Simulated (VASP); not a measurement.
# Which magnetic order does CeSb take?, part 2 of 3

Aim: compare collinear orders of CeSb. The start is a cell from a database of measured crystal structures.

VASP 6.6.1, plane waves and PAW; the level of theory is named at each step.

Still holding for the runs below: DFT+U on an f shell has many metastable occupations, and no search among them was made.

So far. Step 2 (Magnetic order, 2 atoms, start order ferro): The largest moment at the end is 0.79 μB, and the moments of the cell sum to 0.82 μB.

The database entry behind the starting cell differs from later determinations by our own check (about 0.3 % short), so it need not match the best structure at ambient conditions.

### Step 3. Magnetic order, 4 atoms, start order antiferro q=(0,1/2,1/2)

This step: PBE, DFT+U (Ce f 6 eV), spin-polarised, from moments of both signs; plane waves and PAW (Ce, Sb) (VASP 6.6.1).

System of this step: CeSb. Symmetry: Fm-3m, No. 225, cubic system. The conventional cell has a = 6.399 Å, b = 6.399 Å, c = 6.399 Å, α = 90.00°, β = 90.00°, γ = 90.00°. Nearest to Ce lie 6 Sb at 3.20 Å. Sb has 6 Ce at 3.20 Å nearest. Farther neighbours are not listed.

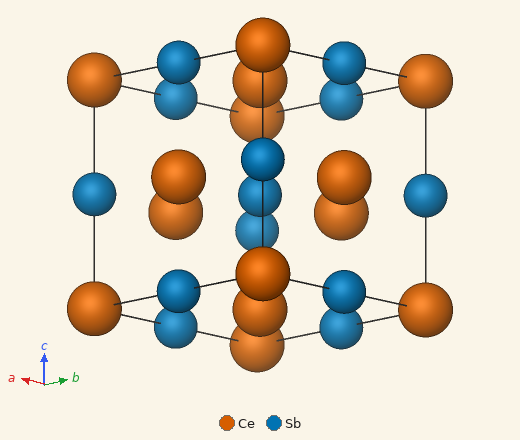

The cell of this step (cerium orange, antimony blue). Some periodic images of atoms are drawn too.

The input, INCAR:

```
SYSTEM = CeSb
PREC = Accurate
ENCUT = 350
EDIFF = 1E-06
NELM = 150
ISMEAR = -1
SIGMA = 0.1
LREAL = .FALSE.
ALGO = Normal
GGA = PE
NBANDS = 28
ISPIN = 2
MAGMOM = 1 -1 0 0
LDAU = .TRUE.
LDAUTYPE = 2
LDAUL = 3 -1
LDAUU = 6 0
LDAUJ = 0 0
LDAUPRINT = 1
LASPH = .TRUE.
LMAXMIX = 6
AMIX = 0.2
BMIX = 1E-04
AMIX_MAG = 0.8
BMIX_MAG = 1E-04
LORBIT = 11
LWAVE = .FALSE.
LCHARG = .TRUE.
KPAR = 4
```

The input, POSCAR:

```
CeSb
1.0
    0.0000000000      3.1995000000      3.1995000000
    6.3990000000      0.0000000000      6.3990000000
    6.3990000000      3.1995000000      3.1995000000
Ce Sb
2 2
Direct
    0.0000000000      0.0000000000      0.0000000000
    0.0000000000      0.5000000000      0.0000000000
    0.5000000000      0.0000000000      0.5000000000
    0.5000000000      0.5000000000      0.5000000000
```

The input, KPOINTS:

```
Automatic mesh
0
Gamma
12 6 12
0 0 0
```

The projector-augmented-wave data sets are Ce and Sb (PBE family, release 64).

Launch:

```console
$ mpirun -np 4 vasp_std
```

What it wrote:

```text
[banner, memory and clock lines left out]
running    4 mpi-ranks, on    1 nodes
 distrk:  each k-point on    1 cores,    4 groups
 distr:  one band on    1 cores,    1 groups

 POSCAR found type information on POSCAR CeSb
 POSCAR found :  2 types and       4 ions
 LDA part: xc-table for (Slater+PW92), standard interpolation
 POSCAR, INCAR and KPOINTS ok, starting setup
 FFT: planning ... GRIDC
 FFT: planning ... GRID_SOFT
 FFT: planning ... GRID
 WAVECAR not read
 entering main loop
       N       E                     dE             d eps       ncg     rms          rms(c)
DAV:   1     0.324265231962E+03    0.32427E+03   -0.96117E+03 11200   0.895E+02
DAV:   2     0.277149217507E+02   -0.29655E+03   -0.28402E+03 15272   0.233E+02
DAV:   3    -0.201591797454E+02   -0.47874E+02   -0.46677E+02 15912   0.110E+02
DAV:   4    -0.223544662492E+02   -0.21953E+01   -0.21802E+01 20356   0.265E+01
DAV:   5    -0.225349500734E+02   -0.18048E+00   -0.18024E+00 19488   0.705E+00    0.123E+01
DAV:   6    -0.195388357313E+02    0.29961E+01   -0.99400E+00 17524   0.134E+01    0.468E+00
DAV:   7    -0.197084526385E+02   -0.16962E+00   -0.19450E+00 20812   0.577E+00    0.448E+00
DAV:   8    -0.197315287654E+02   -0.23076E-01   -0.79594E-01 17772   0.438E+00    0.318E+00
DAV:   9    -0.204031117532E+02   -0.67158E+00   -0.40182E+00 19040   0.485E+00    0.643E+00
DAV:  10    -0.204355707173E+02   -0.32459E-01   -0.26691E-01 20184   0.288E+00    0.576E+00
DAV:  11    -0.202744104550E+02    0.16116E+00   -0.37554E-01 18032   0.357E+00    0.369E+00
DAV:  12    -0.202017881460E+02    0.72622E-01   -0.33467E-02 19604   0.101E+00    0.321E+00
DAV:  13    -0.201481133931E+02    0.53675E-01   -0.97022E-01 19824   0.171E+00    0.274E+00
DAV:  14    -0.201704258868E+02   -0.22312E-01   -0.29582E-01 17404   0.186E+00    0.173E+00
DAV:  15    -0.201725284814E+02   -0.21026E-02   -0.22636E-01 18248   0.233E+00    0.619E-01
DAV:  16    -0.201766911577E+02   -0.41627E-02   -0.15736E-02 18032   0.660E-01    0.705E-01
DAV:  17    -0.201670172893E+02    0.96739E-02   -0.45202E-02 18532   0.458E-01    0.267E-01
DAV:  18    -0.201705803531E+02   -0.35631E-02   -0.20406E-03 18388   0.337E-01    0.119E-01
DAV:  19    -0.201714504788E+02   -0.87013E-03   -0.93420E-04 19428   0.146E-01    0.175E-01
DAV:  20    -0.201717881023E+02   -0.33762E-03   -0.75442E-04 18668   0.132E-01    0.115E-01
DAV:  21    -0.201717821541E+02    0.59483E-05   -0.81862E-04 17856   0.154E-01    0.353E-02
DAV:  22    -0.201717974131E+02   -0.15259E-04   -0.12445E-04 20392   0.568E-02    0.198E-02
DAV:  23    -0.201717814828E+02    0.15930E-04   -0.59199E-05 17720   0.411E-02    0.299E-02
DAV:  24    -0.201717939785E+02   -0.12496E-04   -0.47089E-05 17224   0.416E-02    0.111E-02
DAV:  25    -0.201717927392E+02    0.12393E-05   -0.97637E-06 17584   0.183E-02    0.912E-03
DAV:  26    -0.201717939832E+02   -0.12440E-05   -0.76368E-07 12136   0.701E-03    0.606E-03
DAV:  27    -0.201717942187E+02   -0.23551E-06   -0.93518E-07 12148   0.516E-03
   1 F= -.20171794E+02 E0= -.20011779E+02  d E =-.320030E+00  mag=     0.0000
```

Run time: 9.5 min. Hardware: 4 MPI ranks of Intel Xeon Platinum 8488C (Sapphire Rapids), shared host; peak memory 2.3 GiB.

From OUTCAR (step 3):

```text
  LATTYP: Found a simple tetragonal cell.
 ALAT       =     4.5247762928
 C/A-ratio  =     1.4142135624

 Subroutine GETGRP returns: Found 16 space group operations
 (whereof 16 operations were pure point group operations)

The static configuration has the point symmetry D_4h.

 Found    100 irreducible k-points:

   k-points           NKPTS =    100   k-points in BZ     NKDIM =    100   number of bands    NBANDS=     28

   dimension x,y,z NGX =    28 NGY =   56 NGZ =   48
   dimension x,y,z NGXF=    56 NGYF=  112 NGZF=   96

   ENCUT  =  350.0 eV  25.72 Ry    5.07 a.u.   6.90 13.80 11.95*2*pi/ulx,y,z

   NELECT =      34.0000    total number of electrons

atom =   1  type =  1  l = 3

 onsite density matrix

spin component  1

  0.1685  0.0000  0.1254  0.0000  0.0000 -0.0000  0.0000
  0.0000  0.0018  0.0000 -0.0000 -0.0000  0.0000 -0.0000
  0.1254  0.0000  0.1011  0.0000 -0.0000  0.0000 -0.0000
  0.0000 -0.0000  0.0000  0.2647 -0.0000 -0.0013  0.0000
  0.0000 -0.0000 -0.0000 -0.0000  0.1031  0.0000 -0.1265
 -0.0000  0.0000  0.0000 -0.0013  0.0000  0.0050 -0.0000
  0.0000 -0.0000 -0.0000  0.0000 -0.1265 -0.0000  0.1684

spin component  2

  0.0070 -0.0000  0.0026 -0.0000  0.0000  0.0000 -0.0000
 -0.0000  0.0015  0.0000 -0.0000 -0.0000  0.0000 -0.0000
  0.0026  0.0000  0.0063 -0.0000 -0.0000 -0.0000  0.0000
 -0.0000 -0.0000 -0.0000  0.0092 -0.0000  0.0003  0.0000
  0.0000 -0.0000 -0.0000 -0.0000  0.0057  0.0000 -0.0024
  0.0000  0.0000 -0.0000  0.0003  0.0000  0.0041 -0.0000
 -0.0000 -0.0000  0.0000  0.0000 -0.0024 -0.0000  0.0069

 occupancies and eigenvectors

  o =  0.0015  v =  0.0000  0.0000  0.0000  0.0000  0.0000  0.0000  0.0000 -0.0000 -1.0000  0.0000 -0.0000  0.0000  0.0000 -0.0000      0.0000  0.0000  0.0000  0.0000  0.0000  0.0000  0.0000  0.0000  0.0000  0.0000  0.0000  0.0000  0.0000  0.0000
  o =  0.0018  v =  0.0000 -1.0000 -0.0000 -0.0000  0.0000  0.0000  0.0000  0.0000  0.0000  0.0000  0.0000  0.0000  0.0000  0.0000      0.0000  0.0000  0.0000  0.0000  0.0000  0.0000  0.0000  0.0000  0.0000  0.0000  0.0000  0.0000  0.0000  0.0000
  o =  0.0039  v =  0.0000  0.0000  0.0000  0.0000  0.0000  0.0000  0.0000  0.0000 -0.0000 -0.0000 -0.0000  0.7906  0.0000  0.6124      0.0000  0.0000  0.0000  0.0000  0.0000  0.0000  0.0000  0.0000  0.0000  0.0000  0.0000  0.0000  0.0000  0.0000
  o =  0.0040  v =  0.0000  0.0000  0.0000  0.0000  0.0000  0.0000  0.0000 -0.6603  0.0000  0.7510 -0.0000  0.0000  0.0007 -0.0000      0.0000  0.0000  0.0000  0.0000  0.0000  0.0000  0.0000  0.0000  0.0000  0.0000  0.0000  0.0000  0.0000  0.0000
  o =  0.0040  v =  0.0000  0.0000  0.0000  0.0000  0.0000  0.0000  0.0000 -0.0005 -0.0000  0.0006  0.0622  0.0000 -0.9981  0.0000      0.0000  0.0000  0.0000  0.0000  0.0000  0.0000  0.0000  0.0000  0.0000  0.0000  0.0000  0.0000  0.0000  0.0000
  o =  0.0050  v = -0.0005  0.0000  0.0007  0.0048  0.0000  1.0000  0.0000  0.0000  0.0000  0.0000  0.0000  0.0000  0.0000  0.0000      0.0000  0.0000  0.0000  0.0000  0.0000  0.0000  0.0000  0.0000  0.0000  0.0000  0.0000  0.0000  0.0000  0.0000
  o =  0.0050  v = -0.6085 -0.0000  0.7935 -0.0000  0.0000 -0.0008  0.0000  0.0000  0.0000  0.0000  0.0000  0.0000  0.0000  0.0000      0.0000  0.0000  0.0000  0.0000  0.0000  0.0000  0.0000  0.0000  0.0000  0.0000  0.0000  0.0000  0.0000  0.0000
  o =  0.0052  v = -0.0000 -0.0000  0.0000  0.0000 -0.7906  0.0000 -0.6124  0.0000  0.0000  0.0000  0.0000  0.0000  0.0000  0.0000      0.0000  0.0000  0.0000  0.0000  0.0000  0.0000  0.0000  0.0000  0.0000  0.0000  0.0000  0.0000  0.0000  0.0000
  o =  0.0088  v =  0.0000  0.0000  0.0000  0.0000  0.0000  0.0000  0.0000 -0.0000  0.0000 -0.0000  0.0000  0.6124  0.0000 -0.7906      0.0000  0.0000  0.0000  0.0000  0.0000  0.0000  0.0000  0.0000  0.0000  0.0000  0.0000  0.0000  0.0000  0.0000
  o =  0.0093  v =  0.0000  0.0000  0.0000  0.0000  0.0000  0.0000  0.0000  0.7510 -0.0000  0.6603 -0.0000  0.0000  0.0000 -0.0000      0.0000  0.0000  0.0000  0.0000  0.0000  0.0000  0.0000  0.0000  0.0000  0.0000  0.0000  0.0000  0.0000  0.0000
  o =  0.0093  v =  0.0000  0.0000  0.0000  0.0000  0.0000  0.0000  0.0000 -0.0000  0.0000 -0.0000 -0.9981  0.0000 -0.0622 -0.0000      0.0000  0.0000  0.0000  0.0000  0.0000  0.0000  0.0000  0.0000  0.0000  0.0000  0.0000  0.0000  0.0000  0.0000
  o =  0.2647  v = -0.0000 -0.0000 -0.0000  1.0000  0.0000 -0.0048 -0.0000  0.0000  0.0000  0.0000  0.0000  0.0000  0.0000  0.0000      0.0000  0.0000  0.0000  0.0000  0.0000  0.0000  0.0000  0.0000  0.0000  0.0000  0.0000  0.0000  0.0000  0.0000
  o =  0.2647  v =  0.7935 -0.0000  0.6085  0.0000 -0.0000  0.0000  0.0000  0.0000  0.0000  0.0000  0.0000  0.0000  0.0000  0.0000      0.0000  0.0000  0.0000  0.0000  0.0000  0.0000  0.0000  0.0000  0.0000  0.0000  0.0000  0.0000  0.0000  0.0000
  o =  0.2664  v =  0.0000 -0.0000  0.0000 -0.0000  0.6124 -0.0000 -0.7906  0.0000  0.0000  0.0000  0.0000  0.0000  0.0000  0.0000      0.0000  0.0000  0.0000  0.0000  0.0000  0.0000  0.0000  0.0000  0.0000  0.0000  0.0000  0.0000  0.0000  0.0000

atom =   2  type =  1  l = 3

 onsite density matrix

spin component  1

  0.0070 -0.0000  0.0026 -0.0000  0.0000  0.0000 -0.0000
 -0.0000  0.0015  0.0000 -0.0000 -0.0000  0.0000 -0.0000
  0.0026  0.0000  0.0063 -0.0000  0.0000  0.0000 -0.0000
 -0.0000 -0.0000 -0.0000  0.0092  0.0000  0.0003  0.0000
[...]
o =  0.0050  v =  0.0000  0.0000  0.0000  0.0000  0.0000  0.0000  0.0000 -0.6085  0.0000  0.7935  0.0000  0.0000  0.0000  0.0000      0.0000  0.0000  0.0000  0.0000  0.0000  0.0000  0.0000  0.0000  0.0000  0.0000  0.0000  0.0000  0.0000  0.0000
  o =  0.0050  v =  0.0000  0.0000  0.0000  0.0000  0.0000  0.0000  0.0000  0.0000  0.0000  0.0000 -0.0048  0.0000 -1.0000  0.0000      0.0000  0.0000  0.0000  0.0000  0.0000  0.0000  0.0000  0.0000  0.0000  0.0000  0.0000  0.0000  0.0000  0.0000
  o =  0.0052  v =  0.0000  0.0000  0.0000  0.0000  0.0000  0.0000  0.0000  0.0000  0.0000 -0.0000 -0.0000  0.7906  0.0000  0.6124      0.0000  0.0000  0.0000  0.0000  0.0000  0.0000  0.0000  0.0000  0.0000  0.0000  0.0000  0.0000  0.0000  0.0000
  o =  0.0088  v = -0.0000 -0.0000 -0.0000 -0.0000  0.6124 -0.0000 -0.7906  0.0000  0.0000  0.0000  0.0000  0.0000  0.0000  0.0000      0.0000  0.0000  0.0000  0.0000  0.0000  0.0000  0.0000  0.0000  0.0000  0.0000  0.0000  0.0000  0.0000  0.0000
  o =  0.0093  v =  0.7510 -0.0000  0.6603 -0.0000  0.0000  0.0000 -0.0000  0.0000  0.0000  0.0000  0.0000  0.0000  0.0000  0.0000      0.0000  0.0000  0.0000  0.0000  0.0000  0.0000  0.0000  0.0000  0.0000  0.0000  0.0000  0.0000  0.0000  0.0000
  o =  0.0093  v = -0.0000  0.0000 -0.0000 -0.9981 -0.0000 -0.0622  0.0000  0.0000  0.0000  0.0000  0.0000  0.0000  0.0000  0.0000      0.0000  0.0000  0.0000  0.0000  0.0000  0.0000  0.0000  0.0000  0.0000  0.0000  0.0000  0.0000  0.0000  0.0000
  o =  0.2647  v =  0.0000  0.0000  0.0000  0.0000  0.0000  0.0000  0.0000  0.0000 -0.0000  0.0000 -1.0000  0.0000  0.0048 -0.0000      0.0000  0.0000  0.0000  0.0000  0.0000  0.0000  0.0000  0.0000  0.0000  0.0000  0.0000  0.0000  0.0000  0.0000
  o =  0.2647  v =  0.0000  0.0000  0.0000  0.0000  0.0000  0.0000  0.0000 -0.7935  0.0000 -0.6085 -0.0000 -0.0000 -0.0000 -0.0000      0.0000  0.0000  0.0000  0.0000  0.0000  0.0000  0.0000  0.0000  0.0000  0.0000  0.0000  0.0000  0.0000  0.0000
  o =  0.2664  v =  0.0000  0.0000  0.0000  0.0000  0.0000  0.0000  0.0000  0.0000 -0.0000 -0.0000 -0.0000 -0.6124  0.0000  0.7906      0.0000  0.0000  0.0000  0.0000  0.0000  0.0000  0.0000  0.0000  0.0000  0.0000  0.0000  0.0000  0.0000  0.0000

 E-fermi :   6.8205

 spin component 1
 k-point     1 :       0.0000    0.0000    0.0000
  band No.  band energies     occupation
    ...
     13       5.9332      0.99986
     14       5.9332      0.99986
     15       6.2736      0.99580
     16       6.3855      0.98727
     17       6.3855      0.98727
     18       7.3429      0.00536
     19       7.3429      0.00536
     20       7.3458      0.00520
     21       7.6605      0.00022
     22       7.7701      0.00008
    ...

 k-point     2 :       0.0833    0.0000    0.0000
  band No.  band energies     occupation
    ...
     13       5.8041      0.99996
     14       5.9793      0.99978
     15       6.0938      0.99930
     16       6.1707      0.99850
     17       6.3650      0.98960
     18       7.1294      0.04359
     19       7.2602      0.01217
     20       7.2690      0.01116
     21       7.5386      0.00076
     22       7.5467      0.00070
    ...

 k-point     3 :       0.1667    0.0000    0.0000
  band No.  band energies     occupation
    ...
     13       5.2228      1.00000
     14       5.4826      1.00000
     15       5.6721      0.99999
     16       5.7023      0.99999
     17       6.6881      0.78999
     18       6.9860      0.16052
     19       7.0903      0.06309
     20       7.2022      0.02153
     21       7.7236      0.00012
     22       7.7249      0.00012
    ...

 k-point     4 :       0.2500    0.0000    0.0000
  band No.  band energies     occupation
    ...
     12       4.3549      1.00000
     13       4.7087      1.00000
     14       5.1074      1.00000
     15       5.2095      1.00000
     16       5.2295      1.00000
     17       6.8462      0.43612
     18       6.9412      0.23036
     19       7.0082      0.13279
     20       7.5200      0.00092
     21       8.0432      0.00000
    ...

  Total       -0.6009642     -0.5674654     -0.5674654     -0.0000000     -0.0000000      0.0000000
  in kB       -7.3494160     -6.9397467     -6.9397467     -0.0000000     -0.0000000      0.0000000
  external PRESSURE =      -7.0763032 kB  Pullay stress =       0.0000000 kB

  energy-cutoff  :      350.00
  volume of cell :      131.01
      direct lattice vectors                 reciprocal lattice vectors
     0.000000000  3.199500000  3.199500000    -0.156274418  0.156274418  0.156274418
     6.399000000  0.000000000  6.399000000     0.000000000 -0.156274418  0.156274418
     6.399000000  3.199500000  3.199500000     0.156274418  0.156274418 -0.156274418

 POSITION                                       TOTAL-FORCE (eV/Angst)
 -----------------------------------------------------------------------------------
      0.00000      0.00000      0.00000         0.000000     -0.000000     -0.000000
      3.19950      0.00000      3.19950        -0.000000      0.000000     -0.000000
      3.19950      3.19950      3.19950        -0.000000      0.000000     -0.000000
      6.39900      3.19950      6.39900         0.000000     -0.000000      0.000000
 -----------------------------------------------------------------------------------
    total drift:                               -0.000000      0.000000      0.000000

  FREE ENERGIE OF THE ION-ELECTRON SYSTEM (eV)
  ---------------------------------------------------
  free  energy   TOTEN  =       -20.1717942187 eV

  energy  without entropy=      -19.8517638183  energy(sigma->0) =      -20.01177902

 total charge
# of ion       s       p       d       f       tot
--------------------------------------------------
    1        1.992   5.722   0.874   0.851   9.439
    2        1.992   5.722   0.874   0.851   9.439
    3        1.123   1.405   0.017   0.000   2.545
    4        1.123   1.405   0.017   0.000   2.545
--------------------------------------------------
tot          6.232  14.253   1.781   1.702  23.969

 magnetization (x)
# of ion       s       p       d       f       tot
--------------------------------------------------
    1       -0.002  -0.005   0.035   0.771   0.799
    2        0.002   0.005  -0.035  -0.771  -0.799
    3        0.001   0.010  -0.001   0.000   0.010
    4       -0.001  -0.010   0.001   0.000  -0.010
--------------------------------------------------
tot          0.000   0.000  -0.000   0.000  -0.000

[... 6 further parts left out ...]
```

The magnetic state follows from one typed start and may not be the lowest.

This step gave:

```
electronic cycles       : 27
electrons               : 34
free energy (TOTEN)     : -20.17 eV
energy at zero smearing : -20.01 eV
Fermi energy            : 6.821 eV
```

Spin moment in the PAW sphere by atom:

```csv
atom,spin moment in the PAW sphere (μB)
Ce1,0.799
Ce2,-0.799
Sb3,0.010
Sb4,-0.010
```

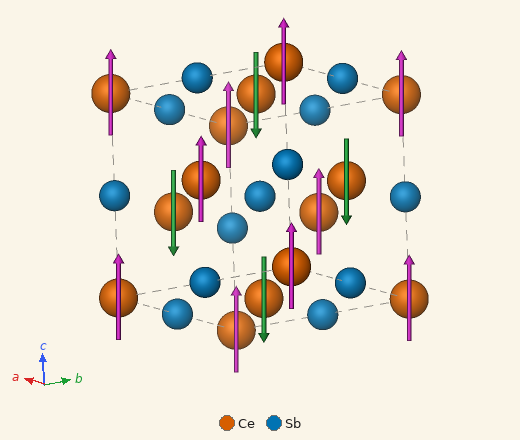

Spin moment in the PAW sphere as arrows, the longest 0.799 μB. Up and down stand for the sign. Arrows give size and sign along the axis of quantisation, drawn up and down the page. The two directions have two colours. Some periodic images of atoms are drawn too.

[end of part 2 of 3]

[Lines on the potential files, build, host, timing and source positions are cut from VASP's logs without a mark.]

[Logs are printed without paths, hosts, clocks, repeated set-up lines and the standing remarks that a program may print on its own settings, such as how far it seeks lower states.]

[Hosts, paths, dates, database ids (printed as entryN), source tags and the programs' standing remarks are cut or masked in the printed files.]

[Runs that stopped without an error message from VASP are left out.]

[In band tables of VASP the shares of atoms and orbitals are scaled to a sum of 1 inside the atoms' spheres.]
